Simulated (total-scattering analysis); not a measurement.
# S(Q) of liquid 1,4-dioxane

700 atoms of liquid 1,4-dioxane at 420 K were simulated by classical molecular dynamics, MMFF94 bonds, angles, torsions, charges and radii (Halgren, J. Comput. Chem. 17, 490 (1996)) in harmonic and 12-6 forms. The density is 1.03 g/cm³, the mean pressure 0.4 GPa at fixed volume. All curves are averages over 8.4 ps.

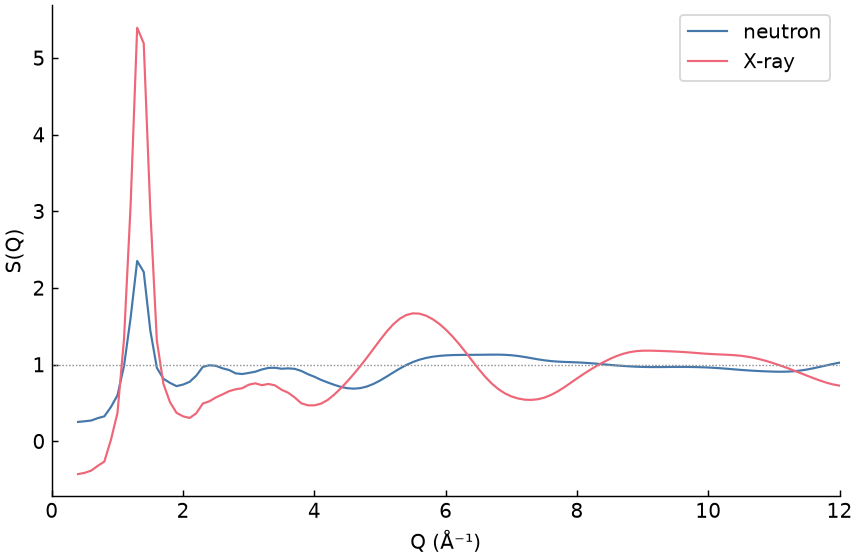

The X-ray curve is highest at Q = 1.34 Å⁻¹ (S ≈ 5.8), the neutron curve at 1.34 Å⁻¹ (S ≈ 2.5). The two differ because they weigh the pairs of atoms differently: C–O counts for 33 % with X-rays (at Q = 0, by the numbers of electrons) and 7 % with neutrons, H–H for 3 % and 34 %. For neutrons all hydrogen is taken as deuterium. A peak at 1.34 Å⁻¹, the first clear one of the X-ray curve, means a repeat length of 2π/1.34 = 4.69 Å. S(Q) may fall below zero in this (Faber–Ziman) form, because a smooth part from the difference between the atoms, ⟨f²⟩ − ⟨f⟩², is taken off first.

| pair | share for X-rays at Q = 0 (%) | share for neutrons (%) |
| --- | --- | --- |
| H–H | 2.8 | 34.0 |
| C–H | 16.7 | 33.8 |
| C–O | 33.3 | 7.4 |
| C–C | 25.0 | 8.4 |
| O–H | 11.1 | 14.8 |
| O–O | 11.1 | 1.6 |

Cost of the run (LAMMPS, dynamics of 48300 steps in all, H4C2O, 700 atoms): 2.1 min of wall time on 1 thread of Arm Neoverse V2, shared host.

[The MMFF94 radii named for the starting cell were scaled by 0.96; in molecules described by MMFF94, hydrogen bound to N, O or S took a small fixed 12-6 site in their place.]
